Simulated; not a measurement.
## Run report: C2HF3Zr, molecular dynamics (part 1 of 3)

C2HF3Zr, SMILES C#[C][Zr]([F])([F])[F], computed with RKS PBE-d3bj/def2-SVP.

The geometry comes from this level: PBE0-D4/def2-TZVP.

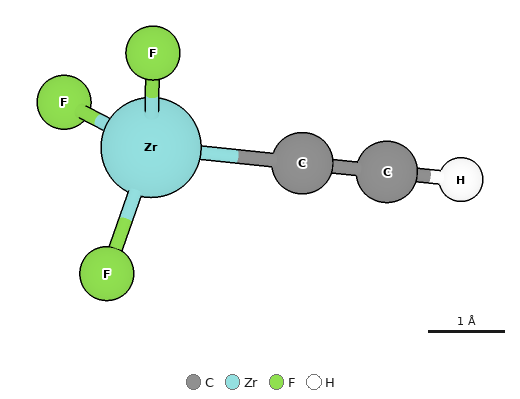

Figure 1. The structure as given in the input (ball-and-stick view, seen at a tilt). Sticks mark near contacts. Bond lengths as drawn: C–C 1.21 Å, C–H 1.07 Å, C–Zr 2.18 Å and F–Zr 1.89 Å.

### Input file
```yaml
crystal:
  periodic: [false, false, false]
  atoms:
    - {symbol: C, position_ang: [1.709986, -1.037339, 0.974263]}
    - {symbol: C, position_ang: [0.775856, -0.471627, 0.442485]}
    - {symbol: Zr, position_ang: [-0.896538, 0.543627, -0.510704]}
    - {symbol: F, position_ang: [-2.093869, -0.745798, -1.201229]}
    - {symbol: F, position_ang: [-0.245029, 1.628128, -1.915123]}
    - {symbol: F, position_ang: [-1.781412, 1.617532, 0.768649]}
    - {symbol: H, position_ang: [2.531006, -1.534533, 1.441658]}
basis:
  gaussian: {orbitals: def2-SVP}
hamiltonian: {xc: {name: PBE}, dispersion: d3bj}
md: {timestep: 0.5 fs, n_steps: 50, ensemble: nvt_nose_hoover, temperature: 1500, initial_velocities: maxwell_boltzmann, seed: 784}
```

Launched with:
```bash
dft run in.yaml --threads 4 --pin off --events-out ev --progress --plain --max-ram 10444MiB
```

### Output
```
Functional definition: PBE
  name "PBE"
  cite "Perdew, Burke & Ernzerhof, Phys. Rev. Lett. 77, 3865 (1996) doi:10.1103/PhysRevLett.77.3865"
  parent pbe
  parameter kappa = 0.804
  parameter beta = 0.06672455060314922
  exchange = pbe_x(kappa = kappa, mu = beta*pi^2/3)
  correlation = pbe_c(beta = beta)
1096 factors; their error is unknown
mean field evaluation 1: about -11497.8610 eV, gradient 7.2e1 eV
mean field evaluation 2: about -11367.9244 eV, gradient 2.5e2 eV
mean field evaluation 4: about -11504.3310 eV, gradient 4.0e1 eV
mean field evaluation 8: about -11508.8340 eV, gradient 7.2e-2 eV
mean field evaluation 16: about -11508.7913 eV, gradient 2.1e-5 eV
mean field -11508.79128074 eV, -422.9402786282 hartree, gradient 2.1e-5 eV, S^2 0.000000; 0 other end points of the search recorded, 0 dependent functions left out
the calculation of the forces begins
reference -11508.79135640 eV, -422.9402814088 hartree; 26, 26 occupied and 80, 80 virtual orbitals, 1096 factors
md step     0: t =     0.00 fs  T =  1500.0 K  F+E_penalty+E_count = -11508.91753303 eV  E_kin = 0.969450 eV  conserved = -11507.94808304 eV  (27 SCF iters)
these checks for a lower state are left out or cut short: starts, cluster_reference, orbital_swaps, neighbouring_geometries, increment
1096 factors; their error is unknown
mean field -11508.80851756 eV, -422.9409120697 hartree, gradient 2.0e-5 eV, S^2 0.000000; 0 other end points of the search recorded, 0 dependent functions left out
the calculation of the forces begins
reference -11508.80859325 eV, -422.9409148513 hartree; 26, 26 occupied and 80, 80 virtual orbitals, 1096 factors
md step     1: t =     0.50 fs  T =  1526.2 K  F+E_penalty+E_count = -11508.93475465 eV  E_kin = 0.986376 eV  conserved = -11507.94837827 eV  (30 SCF iters, 3 dispersion substeps)
[... from here on the SCF iterations and repeated set-up lines of each step are left out, up to the last step ...]
md step     2: t =     1.00 fs  T =  1520.3 K  F+E_penalty+E_count = -11508.93094753 eV  E_kin = 0.982549 eV  conserved = -11507.94839745 eV  (30 SCF iters, 3 dispersion substeps)
md step     3: t =     1.50 fs  T =  1481.8 K  F+E_penalty+E_count = -11508.90587836 eV  E_kin = 0.957683 eV  conserved = -11507.94819317 eV  (30 SCF iters, 3 dispersion substeps)
md step     4: t =     2.00 fs  T =  1415.7 K  F+E_penalty+E_count = -11508.86279917 eV  E_kin = 0.914943 eV  conserved = -11507.94785309 eV  (30 SCF iters, 3 dispersion substeps)
md step     5: t =     2.50 fs  T =  1330.1 K  F+E_penalty+E_count = -11508.80711929 eV  E_kin = 0.859655 eV  conserved = -11507.94746313 eV  (30 SCF iters, 3 dispersion substeps)
md step     6: t =     3.00 fs  T =  1234.7 K  F+E_penalty+E_count = -11508.74505803 eV  E_kin = 0.797972 eV  conserved = -11507.94709116 eV  (30 SCF iters, 3 dispersion substeps)
md step     7: t =     3.50 fs  T =  1138.5 K  F+E_penalty+E_count = -11508.68256241 eV  E_kin = 0.735798 eV  conserved = -11507.94678279 eV  (30 SCF iters, 3 dispersion substeps)
md step     8: t =     4.00 fs  T =  1049.1 K  F+E_penalty+E_count = -11508.62456365 eV  E_kin = 0.678038 eV  conserved = -11507.94656415 eV  (30 SCF iters, 3 dispersion substeps)
md step     9: t =     4.50 fs  T =   971.9 K  F+E_penalty+E_count = -11508.57454639 eV  E_kin = 0.628168 eV  conserved = -11507.94644572 eV  (31 SCF iters, 3 dispersion substeps)
md step    10: t =     5.00 fs  T =   909.9 K  F+E_penalty+E_count = -11508.53438840 eV  E_kin = 0.588071 eV  conserved = -11507.94642167 eV  (31 SCF iters, 3 dispersion substeps)
md step    11: t =     5.50 fs  T =   863.6 K  F+E_penalty+E_count = -11508.50446027 eV  E_kin = 0.558140 eV  conserved = -11507.94647083 eV  (32 SCF iters, 3 dispersion substeps)
md step    12: t =     6.00 fs  T =   831.9 K  F+E_penalty+E_count = -11508.48397759 eV  E_kin = 0.537627 eV  conserved = -11507.94655720 eV  (32 SCF iters, 3 dispersion substeps)
md step    13: t =     6.50 fs  T =   812.7 K  F+E_penalty+E_count = -11508.47158000 eV  E_kin = 0.525216 eV  conserved = -11507.94663686 eV  (32 SCF iters, 3 dispersion substeps)
md step    14: t =     7.00 fs  T =   804.1 K  F+E_penalty+E_count = -11508.46601872 eV  E_kin = 0.519695 eV  conserved = -11507.94667321 eV  (31 SCF iters, 3 dispersion substeps)
md step    15: t =     7.50 fs  T =   805.3 K  F+E_penalty+E_count = -11508.46670344 eV  E_kin = 0.520482 eV  conserved = -11507.94665977 eV  (31 SCF iters, 3 dispersion substeps)
md step    16: t =     8.00 fs  T =   816.4 K  F+E_penalty+E_count = -11508.47376890 eV  E_kin = 0.527671 eV  conserved = -11507.94663724 eV  (32 SCF iters, 3 dispersion substeps)
md step    17: t =     8.50 fs  T =   837.7 K  F+E_penalty+E_count = -11508.48743193 eV  E_kin = 0.541403 eV  conserved = -11507.94668456 eV  (30 SCF iters, 3 dispersion substeps)
md step    18: t =     9.00 fs  T =   867.6 K  F+E_penalty+E_count = -11508.50680301 eV  E_kin = 0.560716 eV  conserved = -11507.94687419 eV  (32 SCF iters, 3 dispersion substeps)
md step    19: t =     9.50 fs  T =   901.3 K  F+E_penalty+E_count = -11508.52881983 eV  E_kin = 0.582539 eV  conserved = -11507.94721697 eV  (32 SCF iters, 3 dispersion substeps)
md step    20: t =    10.00 fs  T =   930.8 K  F+E_penalty+E_count = -11508.54813361 eV  E_kin = 0.601601 eV  conserved = -11507.94763362 eV  (31 SCF iters, 3 dispersion substeps)
md step    21: t =    10.50 fs  T =   946.4 K  F+E_penalty+E_count = -11508.55834058 eV  E_kin = 0.611641 eV  conserved = -11507.94798288 eV  (32 SCF iters, 3 dispersion substeps)
md step    22: t =    11.00 fs  T =   940.0 K  F+E_penalty+E_count = -11508.55414019 eV  E_kin = 0.607490 eV  conserved = -11507.94812642 eV  (30 SCF iters, 3 dispersion substeps)
md step    23: t =    11.50 fs  T =   908.5 K  F+E_penalty+E_count = -11508.53346042 eV  E_kin = 0.587154 eV  conserved = -11507.94798456 eV  (31 SCF iters, 3 dispersion substeps)
md step    24: t =    12.00 fs  T =   855.6 K  F+E_penalty+E_count = -11508.49866492 eV  E_kin = 0.552979 eV  conserved = -11507.94756673 eV  (31 SCF iters, 3 dispersion substeps)
md step    25: t =    12.50 fs  T =   791.4 K  F+E_penalty+E_count = -11508.45639410 eV  E_kin = 0.511511 eV  conserved = -11507.94696585 eV  (31 SCF iters, 3 dispersion substeps)
md step    26: t =    13.00 fs  T =   730.4 K  F+E_penalty+E_count = -11508.41610122 eV  E_kin = 0.472049 eV  conserved = -11507.94633280 eV  (32 SCF iters, 3 dispersion substeps)
md step    27: t =    13.50 fs  T =   687.5 K  F+E_penalty+E_count = -11508.38768401 eV  E_kin = 0.444323 eV  conserved = -11507.94583781 eV  (31 SCF iters, 3 dispersion substeps)
md step    28: t =    14.00 fs  T =   674.4 K  F+E_penalty+E_count = -11508.37883789 eV  E_kin = 0.435893 eV  conserved = -11507.94562176 eV  (31 SCF iters, 3 dispersion substeps)
md step    29: t =    14.50 fs  T =   696.3 K  F+E_penalty+E_count = -11508.39289410 eV  E_kin = 0.450038 eV  conserved = -11507.94574724 eV  (30 SCF iters, 3 dispersion substeps)
md step    30: t =    15.00 fs  T =   750.2 K  F+E_penalty+E_count = -11508.42787210 eV  E_kin = 0.484830 eV  conserved = -11507.94617171 eV  (31 SCF iters, 3 dispersion substeps)
md step    31: t =    15.50 fs  T =   825.9 K  F+E_penalty+E_count = -11508.47715136 eV  E_kin = 0.533798 eV  conserved = -11507.94675548 eV  (32 SCF iters, 3 dispersion substeps)
md step    32: t =    16.00 fs  T =   909.8 K  F+E_penalty+E_count = -11508.53161954 eV  E_kin = 0.588025 eV  conserved = -11507.94731025 eV  (32 SCF iters, 3 dispersion substeps)
md step    33: t =    16.50 fs  T =   988.6 K  F+E_penalty+E_count = -11508.58254864 eV  E_kin = 0.638946 eV  conserved = -11507.94767301 eV  (32 SCF iters, 3 dispersion substeps)
md step    34: t =    17.00 fs  T =  1053.3 K  F+E_penalty+E_count = -11508.62406872 eV  E_kin = 0.680754 eV  conserved = -11507.94777862 eV  (32 SCF iters, 3 dispersion substeps)
md step    35: t =    17.50 fs  T =  1100.7 K  F+E_penalty+E_count = -11508.65416969 eV  E_kin = 0.711372 eV  conserved = -11507.94768788 eV  (32 SCF iters, 3 dispersion substeps)
md step    36: t =    18.00 fs  T =  1132.0 K  F+E_penalty+E_count = -11508.67382344 eV  E_kin = 0.731619 eV  conserved = -11507.94754591 eV  (31 SCF iters, 3 dispersion substeps)
md step    37: t =    18.50 fs  T =  1149.9 K  F+E_penalty+E_count = -11508.68486864 eV  E_kin = 0.743197 eV  conserved = -11507.94748344 eV  (31 SCF iters, 3 dispersion substeps)
md step    38: t =    19.00 fs  T =  1155.6 K  F+E_penalty+E_count = -11508.68810004 eV  E_kin = 0.746865 eV  conserved = -11507.94753190 eV  (31 SCF iters, 3 dispersion substeps)
md step    39: t =    19.50 fs  T =  1148.0 K  F+E_penalty+E_count = -11508.68279144 eV  E_kin = 0.741963 eV  conserved = -11507.94761857 eV  (32 SCF iters, 3 dispersion substeps)
md step    40: t =    20.00 fs  T =  1125.5 K  F+E_penalty+E_count = -11508.66773337 eV  E_kin = 0.727382 eV  conserved = -11507.94763730 eV  (31 SCF iters, 3 dispersion substeps)
md step    41: t =    20.50 fs  T =  1087.8 K  F+E_penalty+E_count = -11508.64279245 eV  E_kin = 0.703048 eV  conserved = -11507.94752311 eV  (31 SCF iters, 3 dispersion substeps)
md step    42: t =    21.00 fs  T =  1038.0 K  F+E_penalty+E_count = -11508.60988780 eV  E_kin = 0.670868 eV  conserved = -11507.94728080 eV  (32 SCF iters, 3 dispersion substeps)
md step    43: t =    21.50 fs  T =   982.1 K  F+E_penalty+E_count = -11508.57293955 eV  E_kin = 0.634706 eV  conserved = -11507.94696487 eV  (32 SCF iters, 3 dispersion substeps)
md step    44: t =    22.00 fs  T =   927.7 K  F+E_penalty+E_count = -11508.53704538 eV  E_kin = 0.599586 eV  conserved = -11507.94664501 eV  (31 SCF iters, 3 dispersion substeps)
md step    45: t =    22.50 fs  T =   882.9 K  F+E_penalty+E_count = -11508.50739244 eV  E_kin = 0.570640 eV  conserved = -11507.94638096 eV  (32 SCF iters, 3 dispersion substeps)
md step    46: t =    23.00 fs  T =   854.3 K  F+E_penalty+E_count = -11508.48829361 eV  E_kin = 0.552146 eV  conserved = -11507.94621328 eV  (32 SCF iters, 3 dispersion substeps)
md step    47: t =    23.50 fs  T =   846.1 K  F+E_penalty+E_count = -11508.48250963 eV  E_kin = 0.546851 eV  conserved = -11507.94616450 eV  (31 SCF iters, 3 dispersion substeps)
md step    48: t =    24.00 fs  T =   859.6 K  F+E_penalty+E_count = -11508.49085928 eV  E_kin = 0.555575 eV  conserved = -11507.94624337 eV  (30 SCF iters, 3 dispersion substeps)
md step    49: t =    24.50 fs  T =   892.9 K  F+E_penalty+E_count = -11508.51206387 eV  E_kin = 0.577055 eV  conserved = -11507.94644734 eV  (30 SCF iters, 3 dispersion substeps)
these checks for a lower state are left out or cut short: starts, cluster_reference, orbital_swaps, neighbouring_geometries, increment
1096 factors; their error is unknown
mean field -11508.41743758 eV, -422.9265401457 hartree, gradient 2.5e-5 eV, S^2 0.000000; 0 other end points of the search recorded, 0 dependent functions left out
the calculation of the forces begins
reference -11508.41751404 eV, -422.9265429552 hartree; 26, 26 occupied and 80, 80 virtual orbitals, 1096 factors
1096 factors; their error is unknown
mean field evaluation 416: about -11508.2519 eV, gradient 8.4e0 eV
mean field -11508.41743758 eV, -422.9265401457 hartree, gradient 2.5e-5 eV, S^2 0.000000; 1 other end points of the search recorded, 0 dependent functions left out
the calculation of the forces begins
reference -11508.41751404 eV, -422.9265429552 hartree; 26, 26 occupied and 80, 80 virtual orbitals, 1096 factors
md step    50: t =    25.00 fs  T =   940.7 K  F+E_penalty+E_count = -11508.54279306 eV  E_kin = 0.607984 eV  conserved = -11507.94676118 eV  (31 SCF iters, 3 dispersion substeps)
```

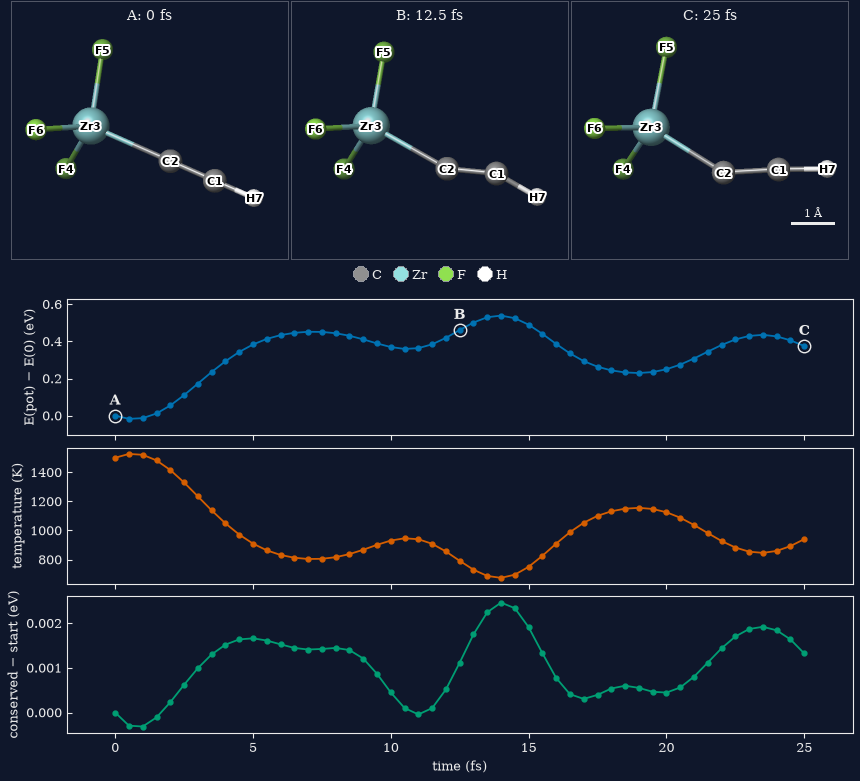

Figure 2. Frames of the molecular dynamics (ball-and-stick, seen at a tilt) above the curves, on which the letters mark them. The trajectory kept here has 51 frames over 25 fs. The temperature starts at 1500 K, ranges from 674 to 1526 K and averages 932 K over the second half. The potential energy ends 0.375 eV above its first value. The conserved quantity stays within 0.0028 eV. After an unweighted best fit of the last frame on the first, the root-mean-square displacement is 0.30 Å, and C2 has moved furthest (0.57 Å).

```
Total energy: -11508.54286951 eV, -422.9311496840 hartree
Atom 0 at     1.837694    -0.919792     0.746825 Å, force    -2.406527     0.696790     0.133733 eV/Å
Atom 1 at     0.594717    -0.531323     0.771992 Å, force     3.875457    -0.976130    -0.826404 eV/Å
Atom 2 at    -0.900699     0.515929    -0.507059 Å, force     0.490326     0.512023    -0.150528 eV/Å
Atom 3 at    -2.170115    -0.731872    -1.222092 Å, force     0.311878     0.250199     0.109436 eV/Å
Atom 4 at    -0.115793     1.663381    -1.904552 Å, force    -0.494607    -0.923791     0.993892 eV/Å
Atom 5 at    -1.801593     1.651615     0.732015 Å, force     0.065722    -0.157024    -0.283835 eV/Å
Atom 6 at     2.925803    -1.286572     0.779975 Å, force    -1.842250     0.597933     0.023706 eV/Å
Dipole moment:     0.350280    -0.171310    -0.052725 e Å
```

### Trajectory as extended XYZ (Å, eV, eV/Å), 51 frames, from step=0 to step=50
```
7
Properties=species:S:1:pos:R:3:forces:R:3 step=0 time_fs=0.0 energy=-11508.91753 temperature=1500.0
C     1.7100   -1.0373    0.9743    1.3066  -0.7914   0.7439
C     0.7759   -0.4716    0.4425   -1.6895   1.0234  -0.9619
Zr   -0.8965    0.5436   -0.5107    0.2177  -0.1325   0.1242
F    -2.0939   -0.7458   -1.2012   -0.2933  -0.3320  -0.1692
F    -0.2450    1.6281   -1.9151    0.1743   0.2687  -0.3499
F    -1.7814    1.6175    0.7686   -0.2143   0.2659   0.3291
H     2.5310   -1.5345    1.4417    0.4985  -0.3021   0.2839
7
Properties=species:S:1:pos:R:3:forces:R:3 step=1 time_fs=0.5 energy=-11508.93476 temperature=1526.2
C     1.7182   -1.0330    0.9714    0.9597  -0.6831   0.5538
C     0.7650   -0.4715    0.4471   -0.8557   0.5645  -0.5003
Zr   -0.8959    0.5440   -0.5116    0.0462  -0.2434   0.2408
F    -2.0957   -0.7457   -1.2016   -0.2735  -0.3120  -0.1644
F    -0.2452    1.6249   -1.9098    0.2532   0.3885  -0.5071
F    -1.7813    1.6175    0.7674   -0.2217   0.2798   0.3350
H     2.5407   -1.5630    1.4332    0.0916   0.0057   0.0421
```

A run of the calculation behind this (7 atoms in its input) took 49 s of wall time on 4 threads of Arm Neoverse V2. The host was shared, so the time is rough. The program was a development build.
